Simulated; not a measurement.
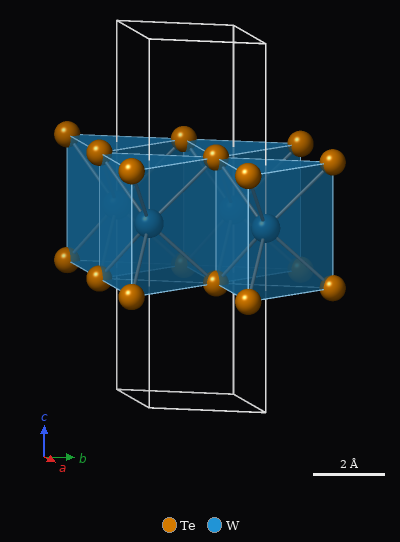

**Figure 1.** The structure as given in the input (polyhedral view of the cell of the calculation, with the vacuum cut short, seen slightly off an axis; polyhedra are completed across the faces of the cell). An atom can appear more than once, as a periodic image.

**WTe2: single-point calculation**

The run: single-point calculation of WTe2 (3 atoms in the cell). Method and program: DFT LDA+D3(BJ), scalar-relativistic, plane waves, PAW, PAW set soft_1, no spin polarisation.

The structure derives from a Materials Project entry.

The input:
```yaml
crystal:
  lattice:
    - [-1.7127328873, -2.9665403805, 0.0]
    - [1.7127328872, -2.9665403805, 0.0]
    - [0.0, 0.0, 16.9736120423]
  atoms:
    - { symbol: Te, position: [0.6666666667, 0.6666666667, 0.4020911968] }
    - { symbol: Te, position: [0.6666666667, 0.6666666667, 0.615583297] }
    - { symbol: W, position: [0.0, 0.0, 0.5088372469] }
basis:
  ecutwfc: 420
kpoints:
  mp_grid: { grid: [9, 9, 2] }
hamiltonian:
  xc: lda
  pseudopotentials: { kind: paw, paw: { folder: soft_1 } }
  dispersion: d3bj
scf:
  occupations: { method: gaussian, width: 0.05 }
output:
  forces: true
  stress: true
  eigenvalues: true
  write_density: true
  write_potential: true
  elf: true
  volumetric_format: npy
```

Machine: 2 threads of Arm Neoverse N1, 98 GiB of memory available, shared host.

Run as:
```bash
dft run input.yaml --threads 2 --pin off --max-ram 4096MiB --backend cpu --events-out ev --progress --plain --runs-dir out
```

What the program printed:
```
Warning: [file] the record states the generating functional pbe (its physics header spells it `PBE`), which answers neither for hamiltonian.xc's functional nor for the lda family's — results may be inconsistent (PPs are generated against a specific XC)
Warning: [file] the record states the generating functional pbe (its physics header spells it `PBE`), which answers neither for hamiltonian.xc's functional nor for the lda family's — results may be inconsistent (PPs are generated against a specific XC)
Warning: the engine holds no damping parameters fitted to this dispersion correction and functional, so the run takes those fitted to pbe (hamiltonian.dispersion, under Limitations)
Engine: dft, aarch64-unknown-linux-gnu
Pseudopotentials: kind: paw
Pseudopotential: Te, paw, valence charge 16, recommended cutoff 420 eV (normal), [file]
Pseudopotential: W, paw, valence charge 14, recommended cutoff 420 eV (normal), [file]
Functional definition: SPW92
  exchange = slater_x
  correlation = pw_c
Crystal: 3 atoms, lattice volume = 172.482 Å³
Basis set: ecut = 420 eV, 3333 PW (Γ)
Bands: 28, of which v1, the nominal top of the filled ones, is band 23 counted from 1 (22 counted from 0)
Symmetry: 12 space group operations
Space group: P-6m2 (ITA 187), of the structure as read, at distance tolerance 5.6e-5 Å
k-points: 24 of 162 (time reversal used)
Non-local potential: Te, projectors of the file, l = 0: 2, l = 1: 2, l = 2: 2, l = 3: 1
Non-local potential: W, projectors of the file, l = 0: 3, l = 1: 2, l = 2: 2, l = 3: 1
PAW form: soft (Blöchl's): semilocal exchange-correlation on the pseudo side does not see the compensation charge
PAW frozen core: Te, regenerated for the run's functional, and the local potential with it (the file was generated under x = pbe(κ = 0.804, μ = 0.2195149727645171), c = pbe(β = 0.06672455060314922))
PAW frozen core: W, regenerated for the run's functional, and the local potential with it (the file was generated under x = pbe(κ = 0.804, μ = 0.2195149727645171), c = pbe(β = 0.06672455060314922))
PAW one-centre angular grid: Te, 590 points (default); XC on 64 Gauss nodes
PAW one-centre angular grid: W, 590 points (default); XC on 64 Gauss nodes
Initial density: superposition of atomic densities (neutral atoms: chi_scale 0, normalization atom)
Initial wavefunctions: pseudopotential atomic-orbital guess
Functional: x = slater, c = lda
SCF iter   1: F=—  HF=-23787.202839 eV  |F-HF|=—  |Δ(HF+E_count)|=         —  Δρ=2.08e-2  dr2=3.54e0  ethr=3.10e-3  ⟨swp⟩=10.9  Hψ=3769  notcnv=0
preconditioner: auto → Resta (q_TF=auto, 2.189 Å⁻¹)  ε∞=3.3  [insulator: Δε(μ)=1.115 eV  Ē_g=7.991 eV  σ=0.050 eV  W_gap=1.00  n_scr=28 (ndim 8)  ℏωp=12.0 eV  f_vac=0.559  D(μ)=0.00/eV (n_scr^D=0)  ε∞_Penn≈3.3  vacuum switching on, ρ_ref=4.6e-3 e/Å³]
SCF iter   2: F=—  HF=-23786.774029 eV  |F-HF|=—  |Δ(HF+E_count)|=   4.29e-1  Δρ=1.74e-2  dr2=1.08e0  ethr=3.10e-3  ⟨swp⟩=3.2  Hψ=1232  notcnv=0  defer=24
SCF iter   3: F=—  HF=-23786.616713 eV  |F-HF|=—  |Δ(HF+E_count)|=   1.57e-1  Δρ=6.61e-3  dr2=1.48e-1  ethr=2.35e-3  ⟨swp⟩=2.7  Hψ=915  notcnv=0  defer=24
SCF iter   4: F=—  HF=-23786.582741 eV  |F-HF|=—  |Δ(HF+E_count)|=   3.40e-2  Δρ=1.83e-3  dr2=7.88e-3  ethr=3.22e-4  ⟨swp⟩=2.0  Hψ=1079  notcnv=0  defer=24
SCF iter   5: F=—  HF=-23786.581193 eV  |F-HF|=—  |Δ(HF+E_count)|=   1.55e-3  Δρ=3.95e-4  dr2=4.00e-4  ethr=1.71e-5  ⟨swp⟩=2.1  Hψ=903  notcnv=0  defer=24
SCF iter   6: F=—  HF=-23786.581242 eV  |F-HF|=—  |Δ(HF+E_count)|=   4.83e-5  Δρ=6.18e-5  dr2=2.65e-5  ethr=8.69e-7  ⟨swp⟩=2.0  Hψ=835  notcnv=0  defer=24
SCF iter   7: F=—  HF=-23786.581194 eV  |F-HF|=—  |Δ(HF+E_count)|=   4.80e-5  Δρ=1.71e-5  dr2=9.13e-7  ethr=5.76e-8  ⟨swp⟩=2.0  Hψ=871  notcnv=0  defer=24
SCF iter   8: F=-23786.581194 eV  HF=-23786.581194 eV  |F-HF|=5.52e-9  |Δ(HF+E_count)|=   3.18e-7  Δρ=3.95e-6  dr2=4.08e-8  ethr=2.17e-10  ⟨swp⟩=20.7  Hψ=6174  notcnv=0
SCF 1 converged in 8 iterations: F = -23786.581194 eV  dr2 = 4.08e-8
  greatest PAW one-centre occupation: 0.999 electrons in one spin orbital (limit 2), on the W atom at site 2 (counted from 0), in its partial waves of l = 0
```

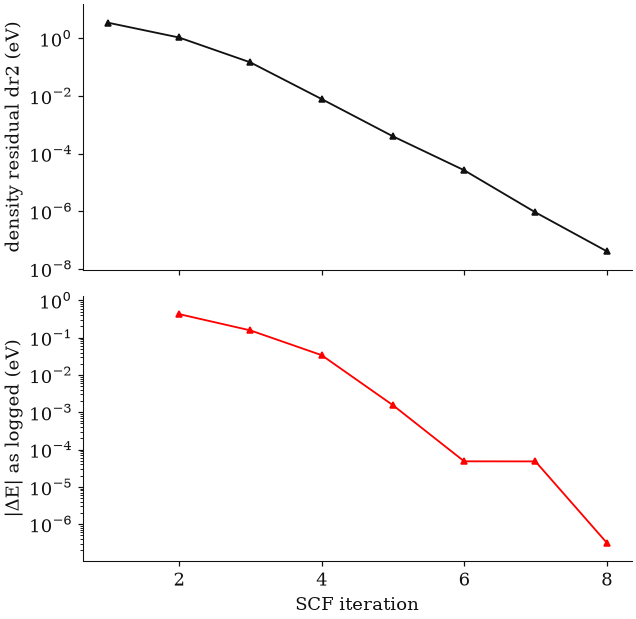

**Figure 2.** Convergence of the self-consistent field: density residual dr2 and size of the energy change against the SCF iteration. The residual falls at every step.

```
WARN: The output density's exchange-correlation potential varies sharply where the density is thin. Do not read a vacuum level from v_tot or v_xc, or from such a field of the output density. On a cell that repeats whose density bears no net charge and no dipole along the vacuum's axis use v_es (v_loc + v_h of the components); under efield.dipole_correction with no amplitude use v_es + v_field, which holds any external_charges[].barrier, or the levels of the report's work_function block, which leave it out; under a non-zero efield.amplitude the vacuum is tilted and has no level; on a cell that repeats and bears such a dipole with no correction it is tilted too, and efield.dipole_correction with no amplitude gives each side of its ramp a level where efield: is served; in a cell that repeats whose density bears a net charge (total_charge, or a fill off its count) it is curved and has none; of a slab under crystal.periodic whose density bears no net charge use v_es, which has a level on each side, short of where the two are joined; of another it falls or rises all the way out and has none; of a slab beside external_charges read slab_vacuum_level instead, which it has where they leave it neutral. The grid or the basis barely resolves most such structure, and the values can differ between equally converged runs; as a rule a tighter scf.convergence.dr2_threshold does not remove it. Where the density itself ripples (under the LDA too) a higher basis.ecutwfc lessens it. The files hold the spikes' plane waves up to the density's cutoff. Files: v_tot_of_output_density and the like, and their columns of v_z.tsv (output.write_potential); v_xc_of_output_density and the like, and their columns of v_comp_z.tsv (output.write_potential_components). Measured: with its Gaussian average of σ = 0.25 Å subtracted twice, the exchange-correlation potential is over 0.1 eV at 27 of the grid points where the equally averaged density (valence and model cores) is under 1e-3 e/Å³, and 0.137 eV at the most among them, at an averaged density of 9.1e-6 e/Å³. The input density's (outcome.potential() and, of a run that writes arrays, v_tot and v_xc) is over 0.1 eV, so measured, at 28 points of its own thin density, 0.139 eV at the most. See output.write_potential in the manual, Limitations
SCF converged after 8 iterations
Free energy (F): -23786.581194 eV
Harris-Foulkes:  -23786.581194 eV  (|F-HF|=5.52e-9)
Internal energy: -23786.581194 eV  (E = F + TS)
E sigma→0 (E₀):  -23786.581194 eV
Fermi energy:    3.313877 eV
--- Per-component energies (eV) ---
  E_band       = -1068.151672
  E_kinetic    = 775.087621
  E_local      = -27691.143742  (includes V_loc(G=0)·N_el)
  E_nonlocal   = 125.905906
  E_hartree    = 13564.755407
  E_xc         = -511.400205
  E_vxc        = -438.771559  (∫ρ·V_xc dr)
  E_paw        = -17364.928976  (= ΣΔE_a)
  E_vpaw       = -968.733833  (= ΣTr[D̂ρ^β])
  E_aug_tail   = 0.000296  (compensation charges beyond the density's cutoff)
  E_ewald      = 7314.735917
  E_disp       = -1.233953  (pairwise vdW)
  E_core_change = 1.640534  (= ΣΔE_core)
  E_smearing   = -0.000000  (= −TS)
  E_closure    = 0.000000  (closes the sum)
  Σ components = -23786.581194   (vs F -23786.581194, Δ=0.00e0)
--- Forces (eV/Å), atoms counted from 1 ---
  atom   1  Te     0.00000000     0.00000000    -0.00113154
  atom   2  Te     0.00000000     0.00000000     0.00113154
  atom   3  W     -0.00000000    -0.00000000     0.00000000
  max |Σ_I F_I| component: 1.53e-16 eV/Å
--- Stress (GPa, compression-positive) ---
       -0.004441      -0.000000      -0.000000
       -0.000000      -0.004441       0.000000
       -0.000000       0.000000      -0.019242
  P = ⅓ Tr σ = -0.0094 GPa (-0.094 kbar)
--- Band table (eV; the first three rows and the last of 24) ---
  k-point 0: bands = ["-71.0705", "-35.3642", "-35.2584", "-35.2584", "-33.8739", "-33.8739", "-33.8584", "-33.8584", "-33.8095", "-33.8095", "-33.8046", "-33.7951", "-33.7899", "-33.7899", "-10.8908", "-9.6758", "-3.3137", "0.3538", "0.8816", "0.8816", "1.8421", "1.8738", "1.8738", "6.1392", "6.1392", "6.4410", "6.4410", "6.6498"]
  k-point 1: bands = ["-71.0705", "-35.3642", "-35.2584", "-35.2584", "-33.8739", "-33.8739", "-33.8584", "-33.8584", "-33.8095", "-33.8095", "-33.8046", "-33.7951", "-33.7899", "-33.7899", "-10.8908", "-9.6758", "-3.3137", "0.3537", "0.8816", "0.8816", "1.8421", "1.8737", "1.8737", "6.1392", "6.1392", "6.4409", "6.4409", "6.7583"]
  k-point 2: bands = ["-71.0698", "-35.3674", "-35.2740", "-35.2632", "-33.8706", "-33.8704", "-33.8601", "-33.8563", "-33.8098", "-33.8066", "-33.8035", "-33.7932", "-33.7912", "-33.7882", "-10.6881", "-9.5430", "-3.0826", "0.1339", "0.4005", "1.0543", "1.6006", "1.8117", "1.8546", "5.3714", "5.5089", "6.0446", "6.3344", "6.9883"]
  k-point 23: bands = ["-71.0642", "-35.3939", "-35.3652", "-35.3472", "-33.8585", "-33.8567", "-33.8537", "-33.8406", "-33.8179", "-33.8176", "-33.7774", "-33.7769", "-33.7748", "-33.7623", "-7.9738", "-7.8352", "-2.6386", "-2.4614", "-1.7017", "-0.7955", "-0.5660", "0.6355", "2.6178", "4.0134", "4.6180", "5.8057", "6.8698", "7.6226"]
```

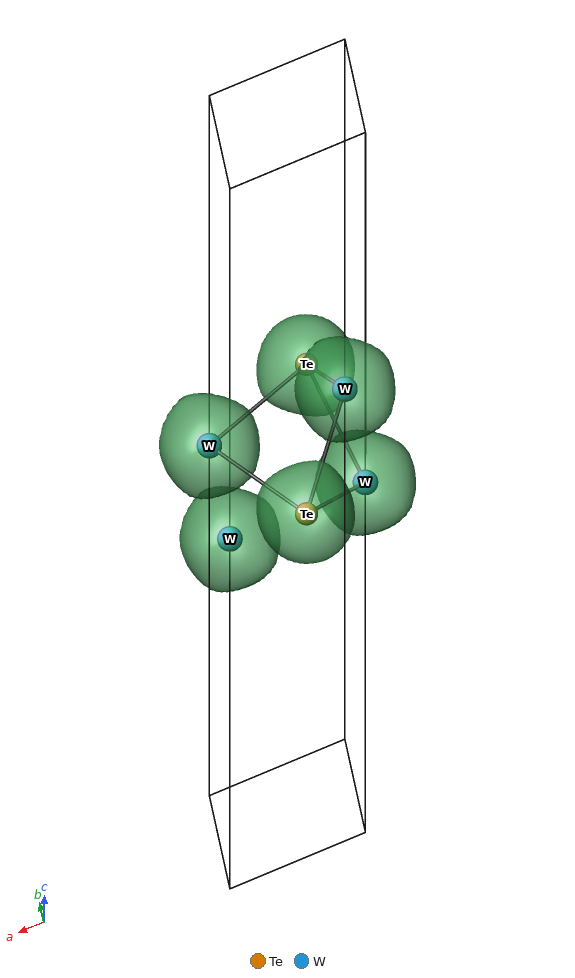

**Figure 3.** Isosurface of the valence electron density at 0.6 e/Å³ (green), seen at an oblique angle. Sticks mark near contacts. The outline is the cell set on symmetry axes. At this value the density breaks into separate islands; it holds about 70 % of the electrons treated as valence (semicore included). It is pinched off along the Te–W (2.68 Å) contacts. On the grid the lowest density along these lines, outside the cores, is 0.5 e/Å³ (Te–W, 2.68 Å). In a PAW calculation such maps are meaningful between the atoms, not at the nuclei.

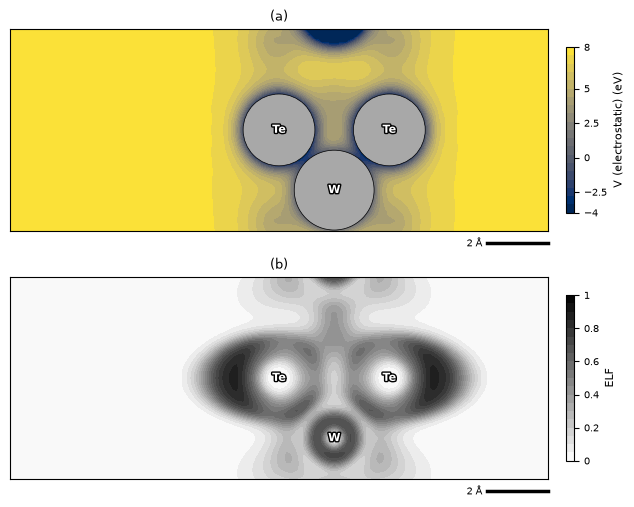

**Figure 4.** (a) electrostatic potential (local pseudopotential plus Hartree) felt by an electron; (b) electron localisation function on the (110) plane of the conventional cell. Grey discs, where drawn, cover atomic cores. The section cuts through Te and W sites. Te–W (2.68 Å): the ELF is about 0.55 at the midpoint. The strong features right at W lie inside the PAW spheres (semicore, d or f shells) and say nothing about bonding. Outside the cores the potential energy rises away from the atoms and is highest about 3.1 Å from the nearest atoms; outside the discs it spans about 11 eV, and its zero is arbitrary.

Key numbers:

- outcome: converged
- space group (tolerance 0.01 Å): P-6m2 (187)
- electrons treated: 46
- free energy: −23786.5812 eV
- Fermi energy: 3.314 eV
- gap on the k-point mesh: 1.40 eV
- pressure: −0.01 GPa
- largest force (length of the vector): 0.001 eV/Å
- wall time: 11 s (CPU time 21 s)
- peak memory: 0.41 GiB

Notes:

Notes on the run: the PAW datasets were made with another functional; the exchange-correlation potential is rough where the density is thin; the dispersion correction has no parameters fitted for this combination and takes those fitted for PBE. Spin–orbit coupling is left out, which matters for W.
